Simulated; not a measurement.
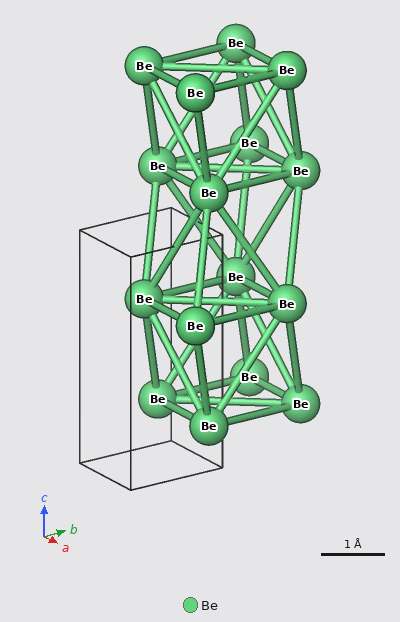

*The input geometry (ball-and-stick view of the cell of the calculation, repeated 2 × 2 × 2, seen slightly off an axis). An atom can appear more than once, as a periodic image.*

Near neighbours in the periodic cell (some may lie outside the picture): Be has 12 Be at 2.30 to 2.31 Å.

**Be: single-point calculation**

System: Be (2 atoms in the cell).
Method: DFT PBE, scalar-relativistic, plane waves, PAW, no spin polarisation.

The structure derives from an entry of the Crystallography Open Database. It belongs to a series of runs on one base structure; here: strain +0.000 along x and y, +0.050 along z, atoms carried along.

Input:
```yaml
crystal:
  lattice:
    - [2.2995019849, 0.0, 0.0]
    - [-1.1497509925, 1.991427135, 0.0]
    - [0.0, 0.0, 3.780945]
  atoms:
    - { symbol: Be, position: [0.3333333333, 0.6666666667, 0.25] }
    - { symbol: Be, position: [0.6666666667, 0.3333333333, 0.75] }
basis:
  ecutwfc: 420
kpoints:
  mp_grid: { grid: [24, 24, 14] }
hamiltonian:
  xc: pbe
scf:
  occupations: { method: gaussian, width: 0.15 }
output:
  forces: true
  stress: true
  eigenvalues: true
  write_density: true
  write_potential: true
  elf: true
  volumetric_format: npy
```

Hardware: 1 thread of Arm Neoverse V1, 24 GiB of memory available, shared host.

Launched with:
```bash
dft run input.yaml --threads 1 --pin off --max-ram 2560MiB --backend cpu --events-out ev --progress --plain --runs-dir out
```

Output:
```
Engine: dft, aarch64-unknown-linux-gnu
Pseudopotentials: kind: paw
Pseudopotential: Be, paw, valence charge 2, recommended cutoff 420 eV (normal), Be.paw
Functional definition: PBE
  parameter kappa = 0.804
  parameter beta = 0.06672455060314922
  exchange = pbe_x(kappa = kappa, mu = beta*pi^2/3)
  correlation = pbe_c(beta = beta)
Crystal: 2 atoms, lattice volume = 17.314 Å³
Basis set: ecut = 420 eV, 337 PW (Γ), exchange–correlation on 32×32×54 points (8 copies of the dense FFT grid, shifted against one another)
Bands: 6, of which v1, the nominal top of the filled ones, is band 2 counted from 1 (1 counted from 0)
Symmetry: 24 space group operations
Space group: P63/mmc (ITA 194), of the structure as read, at distance tolerance 2.6e-5 Å
k-points: 488 of 8064
Non-local potential: Be, projectors of the file, l = 0: 2, l = 1: 2, l = 2: 1
PAW form: soft (Blöchl's): semilocal exchange-correlation on the pseudo side does not see the compensation charge
PAW one-centre angular grid: Be, 110 points (default); XC on 64 Gauss nodes
Initial density: superposition of atomic densities (neutral atoms: chi_scale 0, normalization atom), corrected by the library's trained network
Initial wavefunctions: pseudopotential atomic-orbital guess
Functional: x = pbe(κ = 0.804, μ = 0.2195149727645171), c = pbe(β = 0.06672455060314922)
SCF iter   1: F=—  HF=-185.455005 eV  |F-HF|=—  |Δ(HF+E_count)|=         —  Δρ=1.00e-3  dr2=1.13e-4  ethr=1.77e-3  ⟨swp⟩=5.3  Hψ=24978  notcnv=0
preconditioner: auto → none  [metal: Δε(μ)=0.014 eV  Ē_g=12.150 eV  σ=0.150 eV  W_gap=0.05  n_scr=2 (ndim 8)  ℏωp=17.8 eV  f_vac=0.000  D(μ)=0.27/eV (n_scr^D=2)  sad-step TF]
SCF iter   2: F=—  HF=-185.455004 eV  |F-HF|=—  |Δ(HF+E_count)|=   4.33e-7  Δρ=6.21e-4  dr2=4.51e-5  ethr=2.82e-6  ⟨swp⟩=1.5  Hψ=7060  notcnv=0
SCF iter   3: F=—  HF=-185.454976 eV  |F-HF|=—  |Δ(HF+E_count)|=   2.84e-5  Δρ=2.10e-5  dr2=2.92e-8  ethr=1.13e-6  ⟨swp⟩=1.0  Hψ=2927  notcnv=0
iter 4 did not close the SCF: its close was put off for the readings that it lacked (scf_convergence_deferred on its scf_iter line)
SCF iter   4: F=-185.454976 eV  HF=-185.454976 eV  |F-HF|=2.12e-10  |Δ(HF+E_count)|=   3.01e-7  Δρ=4.16e-6  dr2=2.16e-9  ethr=7.30e-10  ⟨swp⟩=2.1  Hψ=3898  notcnv=0
iter 5 did not close the SCF: its close was put off for the readings that it lacked (scf_convergence_deferred on its scf_iter line)
SCF iter   5: F=-185.454976 eV  HF=-185.454976 eV  |F-HF|=3.41e-12  |Δ(HF+E_count)|=  2.09e-10  Δρ=6.71e-7  dr2=4.66e-11  ethr=5.39e-11  ⟨swp⟩=1.0  Hψ=2927  notcnv=0
SCF iter   6: F=-185.454976 eV  HF=-185.454976 eV  |F-HF|=0.00e0  |Δ(HF+E_count)|=  4.35e-12  Δρ=2.14e-8  dr2=3.81e-14  ethr=1.17e-12  ⟨swp⟩=3.1  Hψ=9371  notcnv=0
SCF 1 converged in 6 iterations: F = -185.454976 eV  dr2 = 3.81e-14
  greatest PAW one-centre occupation: 0.338 electrons in one spin orbital (limit 2), on the Be atom at site 1 (counted from 0), in its partial waves of l = 0
SCF converged after 6 iterations
Free energy (F): -185.454976 eV
Harris-Foulkes:  -185.454976 eV  (|F-HF|=0.00e0)
Internal energy: -185.451902 eV  (E = F + TS)
E sigma→0 (E₀):  -185.453439 eV
Entropy (-TS):   -0.003074 eV (-1.537 meV/atom)
Fermi energy:    7.439430 eV
--- Per-component energies (eV) ---
  E_band       = 10.095848
  E_kinetic    = 39.782079
  E_local      = 4.964277  (includes V_loc(G=0)·N_el)
  E_nonlocal   = 8.464590
  E_hartree    = 0.065449
  E_xc         = -38.728450
  E_vxc        = -40.532570  (∫ρ·V_xc dr)
  E_paw        = -118.982788  (= ΣΔE_a)
  E_vpaw       = -2.713425  (= ΣTr[D̂ρ^β])
  E_aug_tail   = -0.000001  (compensation charges beyond the density's cutoff)
  E_ewald      = -81.017058
  E_smearing   = -0.003074  (= −TS)
  E_closure    = -0.000000  (closes the sum)
  Σ components = -185.454976   (vs F -185.454976, Δ=0.00e0)
--- Forces (eV/Å), atoms counted from 1 ---
  atom   1  Be     0.00000000    -0.00000000     0.00000000
  atom   2  Be     0.00000000     0.00000000     0.00000000
  max |Σ_I F_I| component: 9.25e-17 eV/Å
--- Stress (GPa, compression-positive) ---
       -5.266665       0.000000       0.000000
        0.000000      -5.266665       0.000000
        0.000000       0.000000     -18.593478
  P = ⅓ Tr σ = -9.7089 GPa (-97.089 kbar)
--- Band table (eV; the first three rows and the last of 488) ---
  k-point 0: bands = ["-3.5440", "2.8285", "7.4252", "23.0112", "23.0112", "25.4507"]
  k-point 1: bands = ["-3.5036", "2.5655", "7.7788", "23.0446", "23.0446", "25.3988"]
  k-point 2: bands = ["-3.3823", "1.9419", "8.6734", "23.1435", "23.1435", "24.4044"]
  k-point 487: bands = ["6.4826", "6.4826", "7.7626", "7.7626", "13.1398", "13.1398"]
```

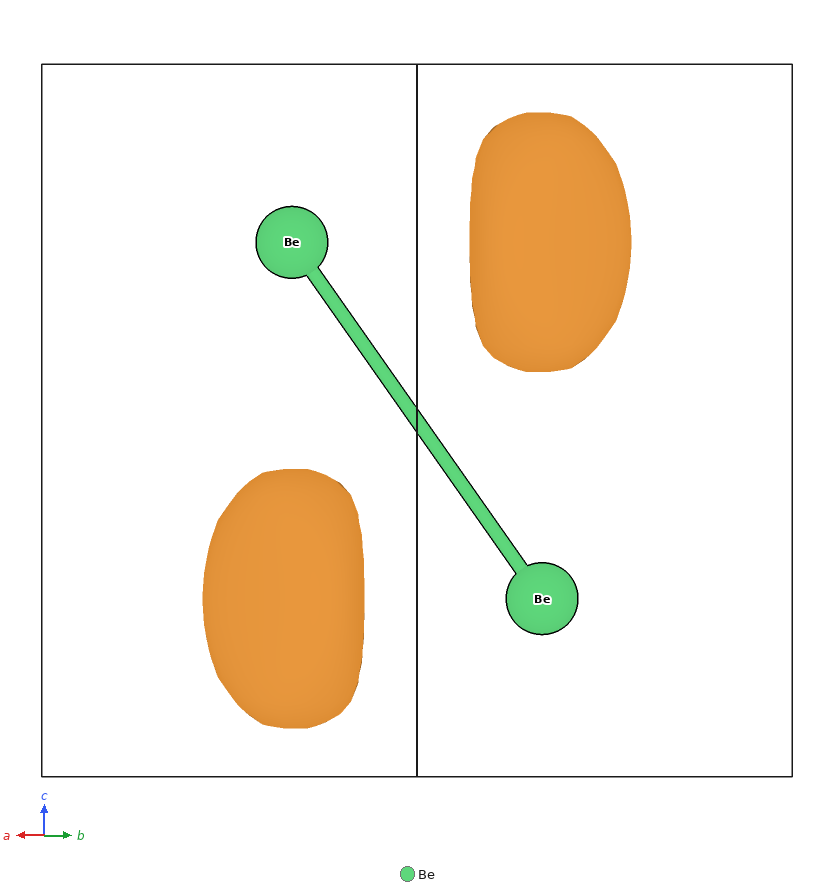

*Isosurface of the electron localisation function at 0.7 (orange), seen along [110]. Core shells and regions of very low density are left out. Sticks mark near contacts. The outline is the cell set on symmetry axes.*

Values along the shortest contacts: Be–Be (2.30 Å): the ELF peaks at about 0.65 between the atoms. The fields are those of the smooth PAW valence density.

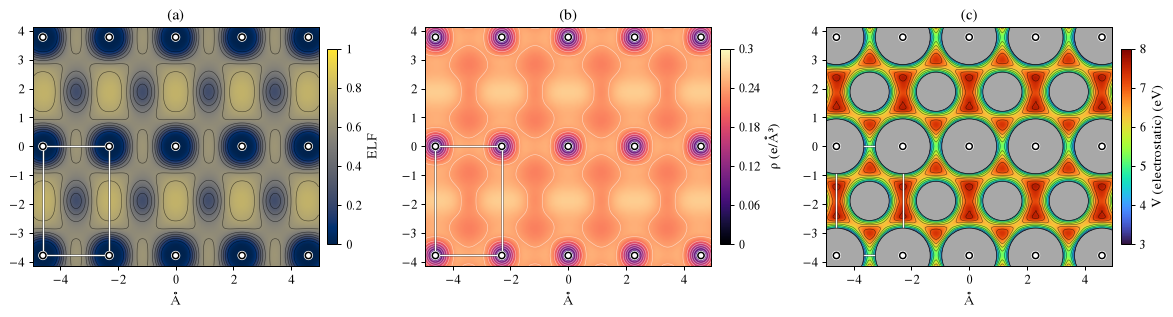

*(a) ELF; (b) valence pseudo-density; (c) electrostatic potential energy of an electron on the (010) plane of the conventional cell. Circles mark the nuclei in the plane (Be). Grey discs, where drawn, cover atomic cores.*

Atoms in the plane: Be. Be–Be (2.30 Å): ρ is about 0.25 e/Å³ halfway; the ELF peaks at about 0.65 between the atoms. Away from the nuclei the density in this plane falls to 0.22 e/Å³ at its lowest. Outside the cores the potential energy rises away from the atoms and is highest about 1.4 Å from the nearest atoms; outside the discs it spans about 4 eV, and its zero is arbitrary.

Summary:

| quantity | value |
| --- | --- |
| outcome | converged |
| space group (tolerance 0.01 Å) | P6₃/mmc (194) |
| electrons treated | 4 |
| free energy | −185.4550 eV |
| Fermi energy | 7.439 eV |
| gap on the k-point mesh | none (metallic) |
| pressure | −9.71 GPa |
| largest force (length of the vector) | under 0.001 eV/Å |
| wall time | 4.6 s |
| peak memory | 0.33 GiB |
